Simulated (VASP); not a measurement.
# Density of states of AlNi

AlNi, cubic, space group Pm3̄m (No. 221); a = 2.875 Å. Calculated in VASP with the optB86b-vdW functional (14 × 14 × 14 k-points). The cell was relaxed with optB86b-vdW. Zero is the Fermi level.

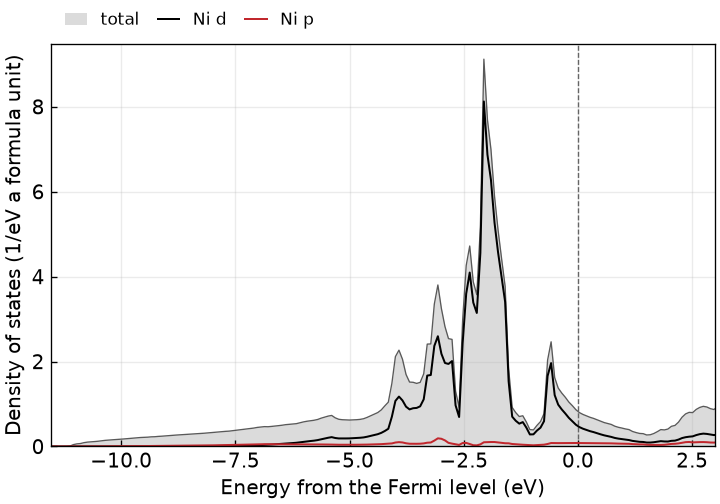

At the Fermi level there are 0.82 states per eV and formula unit; within 0.3 eV of it the states are mostly Ni d (about 60 %). Free of electron–phonon enhancement, the electronic heat capacity that goes with it has γ = 1.9 mJ/(mol K²). From about −11.0 eV up to zero the filled states follow one another without a break and hold 13 electrons a formula unit; taken together they are mostly Ni d (about 65 %). The run allowed for magnetic moments and ended with none. The curves by orbital and the shares of the total count only what lies inside spheres round the atoms; the rest lies between them.

The run (VASP, SCF and DOS, optB86b-vdW, spin-polarised, AlNi, 2 atoms, k-mesh 14×14×14, cutoff 400 eV) took 30 s on 4 MPI ranks of Intel Xeon Platinum 8175M at 2.50GHz (Skylake/Cascade Lake), shared host.
